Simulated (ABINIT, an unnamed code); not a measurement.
# K2LiGaF6 (Fm-3m): G0W0 with ABINIT, start to end, part 2 of 3

How does a plane-wave GW calculation on K2LiGaF6 (Fm-3m) run from the first input to the gap?

ABINIT 10.8.3; PBEsol and many-body steps on it, plane waves. Known limits of the many-body steps: not at the basis limit; no spin-orbit coupling; coarse k mesh.

So far. Step 2 (Ground state): The gap is direct, at Γ.

### Step 3. Bands along the symmetry lines

Level of this step: DFT, PBEsol, plane waves, norm-conserving pseudopotentials (ABINIT).

The cheap functional maps the bands first; the places of the edges decide which points the dearer methods must see.

The input, run.abi:

```
acell 3*1.0 Angstrom
rprim 
  -0.000000000000 4.054210000000 4.054210000000
  4.054210000000 -0.000000000000 4.054210000000
  4.054210000000 4.054210000000 -0.000000000000
ntypat 4
znucl 19 3 31 9
natom 10
typat 1 1 2 3 4 4 4 4 4 4
xred 
  0.750000000000 0.750000000000 0.750000000000
  0.250000000000 0.250000000000 0.250000000000
  0.500000000000 0.500000000000 0.500000000000
  0.000000000000 0.000000000000 0.000000000000
  0.761506000000 0.238494000000 0.238494000000
  0.238494000000 0.238494000000 0.761506000000
  0.238494000000 0.761506000000 0.761506000000
  0.238494000000 0.761506000000 0.238494000000
  0.761506000000 0.238494000000 0.761506000000
  0.761506000000 0.761506000000 0.238494000000
pp_dirpath "pseudos"
pseudos "K.upf, Li.upf, Ga.upf, F.upf"
ecut 45
iscf -2
irdden 1
kptopt 0
nkpt 26
kpt 
  0.00000000 0.00000000 0.00000000
  0.12500000 0.00000000 0.12500000
  0.25000000 0.00000000 0.25000000
  0.37500000 0.00000000 0.37500000
  0.50000000 0.00000000 0.50000000
  0.53125000 0.06250000 0.53125000
  0.56250000 0.12500000 0.56250000
  0.59375000 0.18750000 0.59375000
  0.62500000 0.25000000 0.62500000
  0.37500000 0.37500000 0.75000000
  0.28125000 0.28125000 0.56250000
  0.18750000 0.18750000 0.37500000
  0.09375000 0.09375000 0.18750000
  0.00000000 0.00000000 0.00000000
  0.12500000 0.12500000 0.12500000
  0.25000000 0.25000000 0.25000000
  0.37500000 0.37500000 0.37500000
  0.50000000 0.50000000 0.50000000
  0.50000000 0.43750000 0.56250000
  0.50000000 0.37500000 0.62500000
  0.50000000 0.31250000 0.68750000
  0.50000000 0.25000000 0.75000000
  0.50000000 0.18750000 0.68750000
  0.50000000 0.12500000 0.62500000
  0.50000000 0.06250000 0.56250000
  0.50000000 0.00000000 0.50000000
istwfk *1
nband 49
nbdbuf 2
tolwfr 1e-08
nstep 40
prtwf 0
prtvol 0
indata_prefix "in"
outdata_prefix "out"
tmpdata_prefix "tmp"
```

Command:

```console
OMP_NUM_THREADS=1 mpirun -n 4 abinit run.abi > log
```

Numbers of over 12 decimals in the logs are rounded to 6 here.

Log:

```text
.Version 10.8.3 of ABINIT. v10.8.2 released Aug 2026.

 Symmetries : space group Fm -3 m (#225); Bravais cF (face-center cubic)
[... echo of the input left out ...]
== DATASET  1 ==================================================================
-   mpi_nproc: 4, omp_nthreads: 1 (-1 if OMP is not activated)

--- !DatasetInfo
iteration_state: {dtset: 1, }
dimensions: {natom: 10, nkpt: 26, mband: 49, nsppol: 1, nspinor: 1, nspden: 1, mpw: 13002, }
cutoff_energies: {ecut:  45.0, pawecutdg:  -1.0, }
electrons: {nelect:   8.40000000E+01, charge:   0.00000000E+00, occopt:   1.00000000E+00, tsmear:   1.00000000E-02, }

 Real(R)+Recip(G) space primitive vectors, cartesian coordinates (Bohr,Bohr^-1):
 R(1)=  0.0000000  7.6613466  7.6613466  G(1)= -0.0652627  0.0652627  0.0652627
 R(2)=  7.6613466  0.0000000  7.6613466  G(2)=  0.0652627 -0.0652627  0.0652627
 R(3)=  7.6613466  7.6613466  0.0000000  G(3)=  0.0652627  0.0652627 -0.0652627
 Unit cell volume ucvol=  8.9938434E+02 bohr^3
 Angles (23,13,12)=  6.00000000E+01  6.00000000E+01  6.00000000E+01 degrees

 getcut: wavevector=  0.0000  0.0000  0.0000  ngfft=  72  72  72
         ecut(hartree)=     45.000   => boxcut(ratio)=   2.20060

 getcut : COMMENT -
  Note that boxcut > 2.2 ; recall that boxcut=Gcut(box)/Gcut(sphere) = 2
  is sufficient for exact treatment of convolution.
  Such a large boxcut is a waste : you could raise ecut
  e.g. ecut=   54.479679 Hartrees makes boxcut=2

--- Pseudopotential description ------------------------------------------------
- K Generated using ONCVPSP code by D. R. Hamann
- 19.00000   9.00000  180301                  znucl, zion, pspdat
12 -116133 2 -1 2250                          pspcod,pspxc,lmax,lloc,mmax
     nproj     2     2     2
  pspatm : epsatm=    8.32504554
         --- l  ekb(1:nproj) -->
             0   10.921326    0.816676
             1    4.431000    0.560368
             2   -3.384038   -1.043186
 pspatm: atomic psp has been read  and splines computed

- Li Generated using ONCVPSP code by D. R. Hamann
-  3.00000   3.00000  180301                  znucl, zion, pspdat
12 -116133 1 -1 1944                          pspcod,pspxc,lmax,lloc,mmax
     nproj     2     2     0
  pspatm : epsatm=    1.78353975
         --- l  ekb(1:nproj) -->
[...]
pspatm: atomic psp has been read  and splines computed

- Ga Generated using ONCVPSP code by D. R. Hamann
- 31.00000  21.00000  180301                  znucl, zion, pspdat
12 -116133 2 -1 1902                          pspcod,pspxc,lmax,lloc,mmax
     nproj     2     2     2
  pspatm : epsatm=   21.80669258
         --- l  ekb(1:nproj) -->
[...]
pspatm: atomic psp has been read  and splines computed

- F Generated using ONCVPSP code by D. R. Hamann
-  9.00000   7.00000  180301                  znucl, zion, pspdat
12 -116133 2 -1 832                           pspcod,pspxc,lmax,lloc,mmax
[...]
2.8497E-01  3.5972E-01  4.0623E-01  4.0966E-01  4.2381E-01  4.2381E-01
[...]
--- !ResultsGS
iteration_state: {dtset: 1, }
comment   : Summary of ground state results
lattice_vectors:
- [ -0.0000000,   7.6613466,   7.6613466, ]
- [  7.6613466,  -0.0000000,   7.6613466, ]
- [  7.6613466,   7.6613466,  -0.0000000, ]
lattice_lengths: [  10.83478,   10.83478,   10.83478, ]
lattice_angles: [ 60.000,  60.000,  60.000, ] # degrees, (23, 13, 12)
lattice_volume:   8.9938434E+02
convergence: {deltae:  0.000E+00, res2:  0.000E+00, residm:  9.984E-09, diffor:  0.000E+00, }
etotal    :  -4.63090615E+02
entropy   :   0.00000000E+00
fermie    :   2.82227159E-03
cartesian_stress_tensor: null
pressure_GPa: null
xred      :
- [  7.5000E-01,   7.5000E-01,   7.5000E-01,  K]
- [  2.5000E-01,   2.5000E-01,   2.5000E-01,  K]
- [  5.0000E-01,   5.0000E-01,   5.0000E-01, Li]
- [  0.0000E+00,   0.0000E+00,   0.0000E+00, Ga]
- [  7.6151E-01,   2.3849E-01,   2.3849E-01,  F]
- [  2.3849E-01,   2.3849E-01,   7.6151E-01,  F]
- [  2.3849E-01,   7.6151E-01,   7.6151E-01,  F]
- [  2.3849E-01,   7.6151E-01,   2.3849E-01,  F]
- [  7.6151E-01,   2.3849E-01,   7.6151E-01,  F]
- [  7.6151E-01,   7.6151E-01,   2.3849E-01,  F]
cartesian_forces: null
force_length_stats: {min: null, max: null, mean: null, }

 Integrated electronic density in atomic spheres:
 ------------------------------------------------
 Atom  Sphere_radius  Integrated_density
[...]
================================================================================

 ----iterations are completed or convergence reached----

 Mean square residual over all n,k,spin=   56.307E-10; max=  99.842E-10
 reduced coordinates (array xred) for   10 atoms
[...]
0.761506000000      0.238494000000      0.761506000000
       0.761506000000      0.761506000000      0.238494000000

 cartesian coordinates (angstrom) at end:
    1      6.081315     6.081315     6.081315
    2      2.027105     2.027105     2.027105
    3      4.054210     4.054210     4.054210
[...]
9      4.054210     6.174610     4.054210
   10      4.054210     4.054210     6.174610
 length scales=  1.889726125908  1.889726125908  1.889726125908 bohr
              =  1.000000000000  1.000000000000  1.000000000000 angstroms
 prteigrs : about to open file out_EIG
 Eigenvalues (hartree) for nkpt=  26  k points:
 kpt#   1, nband= 49, wtk=  1.00000, kpt=  0.0000  0.0000  0.0000 (reduced coord)
[...]
kpt#   2, nband= 49, wtk=  1.00000, kpt=  0.1250  0.0000  0.1250 (reduced coord)
[...]
kpt#   3, nband= 49, wtk=  1.00000, kpt=  0.2500  0.0000  0.2500 (reduced coord)
[...]
kpt#  25, nband= 49, wtk=  1.00000, kpt=  0.5000  0.0625  0.5625 (reduced coord)
[...]
0.43221
 kpt#  26, nband= 49, wtk=  1.00000, kpt=  0.5000  0.0000  0.5000 (reduced coord)
[...]
-0.03678   -0.02857   -0.02857   -0.02696   -0.01862   -0.01808   -0.01808   -0.01798
  -0.01798    0.00218    0.28497    0.35972    0.40623    0.40966    0.42381    0.42381
   0.42509

== END DATASET(S) ==============================================================
================================================================================

 -outvars: echo values of variables after computation  --------
            nband          49
             nkpt          26
          spgroup         225
 [... the other variables as echoed above ...]

 Calculation completed.
```

On 4 MPI ranks of Intel Xeon Platinum 8175M at 2.50GHz (Skylake/Cascade Lake), shared host.

Numbers from this step:

```yaml
gap: 6.016 eV
k_of_the_valence_top: 0, 0, 0
k_of_the_conduction_bottom: 0, 0, 0
least_direct_gap: 6.016 eV
```

The gap is 6.016 eV, as in the run before at this level.

Electronic bands along the path, in eV, zero at the top of the highest filled band:

```tsv
point	band 39	band 40	band 41	band 42	band 43	band 44	band 45	band 46
Γ	-0.40	0.00	0.00	0.00	6.02	9.87	9.87	9.87
X	-0.57	-0.57	-0.57	-0.02	7.68	9.71	10.98	11.07
U	-0.50	-0.49	-0.40	-0.11	7.61	10.00	10.41	11.19
jump to K	-0.50	-0.49	-0.40	-0.11	7.61	10.00	10.41	11.19
Γ	-0.40	0.00	0.00	0.00	6.02	9.87	9.87	9.87
L	-0.41	-0.20	-0.20	-0.20	7.18	9.44	11.14	11.14
W	-0.58	-0.52	-0.23	-0.23	7.65	10.30	10.30	10.79
X	-0.57	-0.57	-0.57	-0.02	7.68	9.71	10.98	11.07
```

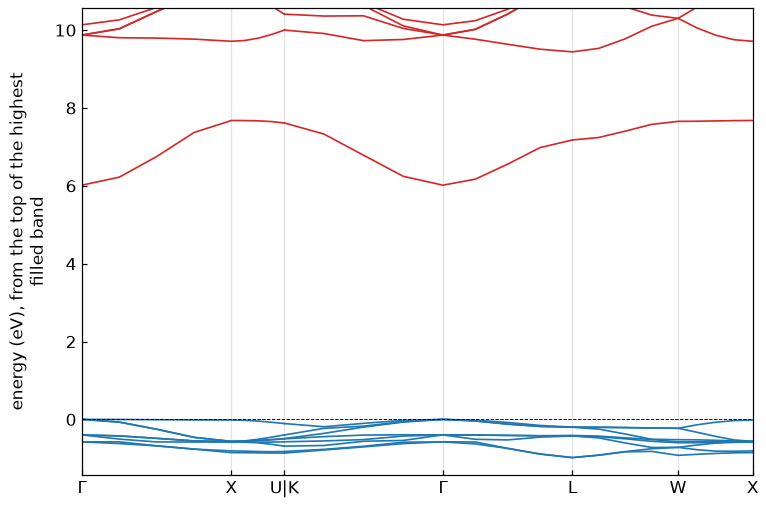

Electronic bands along the path; lines of filled and empty bands in two colours.

### Step 4. Empty states on the mesh, 2×2×2 mesh, 117 bands

The sums over transitions need many empty states on a uniform mesh; this step solves for them.

The input, run.abi:

```
acell 3*1.0 Angstrom
rprim 
  -0.000000000000 4.054210000000 4.054210000000
  4.054210000000 -0.000000000000 4.054210000000
  4.054210000000 4.054210000000 -0.000000000000
ntypat 4
znucl 19 3 31 9
natom 10
typat 1 1 2 3 4 4 4 4 4 4
xred 
  0.750000000000 0.750000000000 0.750000000000
  0.250000000000 0.250000000000 0.250000000000
  0.500000000000 0.500000000000 0.500000000000
  0.000000000000 0.000000000000 0.000000000000
  0.761506000000 0.238494000000 0.238494000000
  0.238494000000 0.238494000000 0.761506000000
  0.238494000000 0.761506000000 0.761506000000
  0.238494000000 0.761506000000 0.238494000000
  0.761506000000 0.238494000000 0.761506000000
  0.761506000000 0.761506000000 0.238494000000
pp_dirpath "pseudos"
pseudos "K.upf, Li.upf, Ga.upf, F.upf"
ecut 45
ngkpt 2 2 2
nshiftk 1
shiftk 0 0 0
kptopt 1
chksymbreak 0
iscf -2
irdden 1
istwfk *1
nband 117
nbdbuf 10
tolwfr 1e-09
nstep 60
prtvol 0
indata_prefix "in"
outdata_prefix "out"
tmpdata_prefix "tmp"
```

Log:

```text
.Version 10.8.3 of ABINIT. v10.8.2 released Aug 2026.

 Symmetries : space group Fm -3 m (#225); Bravais cF (face-center cubic)
[... echo of the input left out ...]
== DATASET  1 ==================================================================
-   mpi_nproc: 4, omp_nthreads: 1 (-1 if OMP is not activated)
-    --> not optimal distribution: autoparal keyword recommended in input file <--

--- !DatasetInfo
iteration_state: {dtset: 1, }
dimensions: {natom: 10, nkpt: 3, mband: 117, nsppol: 1, nspinor: 1, nspden: 1, mpw: 12986, }
cutoff_energies: {ecut:  45.0, pawecutdg:  -1.0, }
electrons: {nelect:   8.40000000E+01, charge:   0.00000000E+00, occopt:   1.00000000E+00, tsmear:   1.00000000E-02, }

 Real(R)+Recip(G) space primitive vectors, cartesian coordinates (Bohr,Bohr^-1):
 R(1)=  0.0000000  7.6613466  7.6613466  G(1)= -0.0652627  0.0652627  0.0652627
 R(2)=  7.6613466  0.0000000  7.6613466  G(2)=  0.0652627 -0.0652627  0.0652627
 R(3)=  7.6613466  7.6613466  0.0000000  G(3)=  0.0652627  0.0652627 -0.0652627
 Unit cell volume ucvol=  8.9938434E+02 bohr^3
 Angles (23,13,12)=  6.00000000E+01  6.00000000E+01  6.00000000E+01 degrees

 getcut: wavevector=  0.0000  0.0000  0.0000  ngfft=  72  72  72
         ecut(hartree)=     45.000   => boxcut(ratio)=   2.20060

 getcut : COMMENT -
  Note that boxcut > 2.2 ; recall that boxcut=Gcut(box)/Gcut(sphere) = 2
  is sufficient for exact treatment of convolution.
  Such a large boxcut is a waste : you could raise ecut
  e.g. ecut=   54.479679 Hartrees makes boxcut=2

--- Pseudopotential description ------------------------------------------------
- K Generated using ONCVPSP code by D. R. Hamann
- 19.00000   9.00000  180301                  znucl, zion, pspdat
12 -116133 2 -1 2250                          pspcod,pspxc,lmax,lloc,mmax
     nproj     2     2     2
  pspatm : epsatm=    8.32504554
         --- l  ekb(1:nproj) -->
             0   10.921326    0.816676
             1    4.431000    0.560368
             2   -3.384038   -1.043186
 pspatm: atomic psp has been read  and splines computed

- Li Generated using ONCVPSP code by D. R. Hamann
-  3.00000   3.00000  180301                  znucl, zion, pspdat
12 -116133 1 -1 1944                          pspcod,pspxc,lmax,lloc,mmax
     nproj     2     2     0
  pspatm : epsatm=    1.78353975
         --- l  ekb(1:nproj) -->
[...]
pspatm: atomic psp has been read  and splines computed

- Ga Generated using ONCVPSP code by D. R. Hamann
- 31.00000  21.00000  180301                  znucl, zion, pspdat
12 -116133 2 -1 1902                          pspcod,pspxc,lmax,lloc,mmax
     nproj     2     2     2
  pspatm : epsatm=   21.80669258
         --- l  ekb(1:nproj) -->
[...]
pspatm: atomic psp has been read  and splines computed

- F Generated using ONCVPSP code by D. R. Hamann
-  9.00000   7.00000  180301                  znucl, zion, pspdat
[...]
-9.2890E-01 -7.3629E-01 -7.1577E-01 -7.1577E-01 -7.1577E-01 -7.1119E-01
 -7.1119E-01 -4.1090E-01 -4.1090E-01 -4.1090E-01 -4.0734E-01 -4.0734E-01
[...]
1.1823E+00  1.1823E+00  1.1823E+00  1.2566E+00  1.2566E+00  1.2608E+00
  1.2608E+00  1.2608E+00  1.2835E+00  1.3126E+00  1.3520E+00  1.3960E+00
[...]
prteigrs : prtvol=0 or 1, do not print more k-points.

--- !ResultsGS
iteration_state: {dtset: 1, }
comment   : Summary of ground state results
lattice_vectors:
- [ -0.0000000,   7.6613466,   7.6613466, ]
- [  7.6613466,  -0.0000000,   7.6613466, ]
- [  7.6613466,   7.6613466,  -0.0000000, ]
lattice_lengths: [  10.83478,   10.83478,   10.83478, ]
lattice_angles: [ 60.000,  60.000,  60.000, ] # degrees, (23, 13, 12)
lattice_volume:   8.9938434E+02
convergence: {deltae:  0.000E+00, res2:  0.000E+00, residm:  9.946E-10, diffor:  0.000E+00, }
etotal    :  -4.63090615E+02
entropy   :   0.00000000E+00
fermie    :   2.82227159E-03
cartesian_stress_tensor: null
pressure_GPa: null
xred      :
- [  7.5000E-01,   7.5000E-01,   7.5000E-01,  K]
- [  2.5000E-01,   2.5000E-01,   2.5000E-01,  K]
- [  5.0000E-01,   5.0000E-01,   5.0000E-01, Li]
- [  0.0000E+00,   0.0000E+00,   0.0000E+00, Ga]
- [  7.6151E-01,   2.3849E-01,   2.3849E-01,  F]
- [  2.3849E-01,   2.3849E-01,   7.6151E-01,  F]
- [  2.3849E-01,   7.6151E-01,   7.6151E-01,  F]
- [  2.3849E-01,   7.6151E-01,   2.3849E-01,  F]
- [  7.6151E-01,   2.3849E-01,   7.6151E-01,  F]
- [  7.6151E-01,   7.6151E-01,   2.3849E-01,  F]
cartesian_forces: null
force_length_stats: {min: null, max: null, mean: null, }

 Integrated electronic density in atomic spheres:
 ------------------------------------------------
 Atom  Sphere_radius  Integrated_density
[...]
================================================================================

 ----iterations are completed or convergence reached----

 Mean square residual over all n,k,spin=   45.231E-11; max=  99.463E-11
 reduced coordinates (array xred) for   10 atoms
[...]
0.761506000000      0.238494000000      0.761506000000
       0.761506000000      0.761506000000      0.238494000000

 cartesian coordinates (angstrom) at end:
    1      6.081315     6.081315     6.081315
    2      2.027105     2.027105     2.027105
    3      4.054210     4.054210     4.054210
[...]
9      4.054210     6.174610     4.054210
   10      4.054210     4.054210     6.174610
 length scales=  1.889726125908  1.889726125908  1.889726125908 bohr
              =  1.000000000000  1.000000000000  1.000000000000 angstroms
 prteigrs : about to open file out_EIG
 Eigenvalues (hartree) for nkpt=   3  k points:
 kpt#   1, nband=117, wtk=  0.12500, kpt=  0.0000  0.0000  0.0000 (reduced coord)
[...]
1.13550    1.13550    1.17210    1.17210    1.17776    1.17776    1.18229    1.18229
   1.18229    1.25663    1.25663    1.26076    1.26076    1.26076    1.28351    1.31257
   1.35202    1.39604    1.39604    1.39604    1.51927
 prteigrs : prtvol=0 or 1, do not print more k-points.

== END DATASET(S) ==============================================================
================================================================================

 -outvars: echo values of variables after computation  --------
            nband         117
             nkpt           3
          spgroup         225
 [... the other variables as echoed above ...]

 Calculation completed.
```

Hardware: 4 MPI ranks.

This step gave:

```yaml
gap: 6.016 eV
k_of_the_valence_top: 0, 0, 0
k_of_the_conduction_bottom: 0, 0, 0
least_direct_gap: 6.016 eV
k_points_computed: 3
lowest_point_of_the_top_converged_band_above_the_valence_top: 34.12 eV
```

On this mesh the gap is 6.016 eV.

### Step 5. Screening, 2×2×2 mesh, 107 bands, screening to 98 eV

The RPA dielectric matrix is built and inverted for each q.

This step: RPA screening on PBEsol, plane waves, norm-conserving pseudopotentials.

Changes to run.abi since step 4:

```diff
@@ -28,10 +28,11 @@
 chksymbreak 0
-iscf -2
-irdden 1
 istwfk *1
-nband 117
-nbdbuf 10
-tolwfr 1e-09
-nstep 60
-prtvol 0
+occopt 1
+irdwfk 1
+optdriver 3
+nband 107
+ecuteps 3.6
+inclvkb 2
+awtr 1
+symchi 1
 indata_prefix "in"
```

Log:

```text
.Version 10.8.3 of ABINIT. v10.8.2 released Aug 2026.

 Symmetries : space group Fm -3 m (#225); Bravais cF (face-center cubic)
[... echo of the input left out ...]
== DATASET  1 ==================================================================
-   mpi_nproc: 4, omp_nthreads: 1 (-1 if OMP is not activated)

--- !DatasetInfo
iteration_state: {dtset: 1, }
dimensions: {natom: 10, nkpt: 3, mband: 107, nsppol: 1, nspinor: 1, nspden: 1, mpw: 12986, }
cutoff_energies: {ecut:  45.0, pawecutdg:  -1.0, }
electrons: {nelect:   8.40000000E+01, charge:   0.00000000E+00, occopt:   1.00000000E+00, tsmear:   1.00000000E-02, }

 SCREENING: Calculation of the susceptibility and dielectric matrices

 Based on a program developped by R.W. Godby, V. Olevano, G. Onida, and L. Reining.
 Incorporated in ABINIT by V. Olevano, G.-M. Rignanese, and M. Torrent.
.Using double precision arithmetic ; gwpc =  8

[... cell and pseudopotentials left out ...]
--------------------------------------------------------------------------------

 ==== K-mesh for the wavefunctions ====
 Number of points in the irreducible wedge :     3
[... list of points left out ...]
 Together with 48 symmetry operations and time-reversal symmetry
 yields     8 points in the full Brillouin Zone.

 ==== Q-mesh for the screening function ====
 Number of points in the irreducible wedge :     3
[... list of points left out ...]
 Together with 48 symmetry operations and time-reversal symmetry
 yields     8 points in the full Brillouin Zone.

 setmesh: FFT mesh size selected  =    45x   45x   45
          total number of points  =        91125

 vcoul_init : cutoff-mode = AUXILIARY_FUNCTION
 q-points for optical limit:   1
     1)      0.000010    0.000020    0.000030

- screening: taking advantage of time-reversal symmetry
- Maximum band index for partially occupied states nbvw = 42
- Remaining bands to be divided among processors   nbcw = 65
- Number of bands treated by each node ~16

 Number of electrons calculated from density =   84.0000; Expected =   84.0000
 average of density, n =  0.093397
 r_s =    1.3673
 omega_plasma =   29.4797 [eV]

 calculating chi0 at frequencies [eV] :
  1    0.000000E+00    0.000000E+00
  2    0.000000E+00    2.947967E+01

--------------------------------------------------------------------------------
  q-point number  1        q = ( 0.000000, 0.000000, 0.000000) [r.l.u.]
--------------------------------------------------------------------------------
[... chi0 elements left out ...]
 For q-point:  0.000010 0.000020 0.000030
  dielectric constant =   2.0716
  dielectric constant without local fields =   2.2301

  Average fulfillment of the sum rule on Im[epsilon] for q-point    1 :     26.21  [%]
[... wings left out ...]
  q-point number  2        q = ( 0.500000, 0.000000, 0.000000) [r.l.u.]
--------------------------------------------------------------------------------
[... chi0 elements left out ...]
  Average fulfillment of the sum rule on Im[epsilon] for q-point    2 :     30.89  [%]

 [... 1 further q-points ...]
```

This step gave:

| Property | Result |
| --- | --- |
| ε∞ with local fields, on this mesh, along the program's q direction | 2.072 |
| the same without local fields | 2.230 |
| plasma frequency | 29.48 eV |
| plane waves in the screening matrix | 283 |

Local fields lower ε∞ by 7 %. On a Γ-centred mesh this coarse the value itself is usually too large, while a short band sum pulls it down.

(Part 2 of 3 ends here.)

[Paths, hosts, dates, memory and timing lines, banners, echoed tables and standing remarks are left out of the program output.]

[Logs are printed without paths, hosts, clocks, repeated set-up lines and the standing remarks that a program may print on its own settings, such as how far it seeks lower states.]

[Runs of the session that timed out or met a known fault of the program may be left out.]

[Hosts, paths, dates, database ids (printed as entryN), source tags and the programs' standing remarks are cut or masked in the printed files.]

[G0W0 gaps are taken among the corrected bands and points alone; a level outside them can change the order at an edge.]

[Where the unnamed code stands beside ABINIT at settings called matched, ABINIT's density can come from a denser mesh and the files from another edition; pairs whose starting gaps differed by over 0.03 eV were left out, so agreement reads better than it is.]
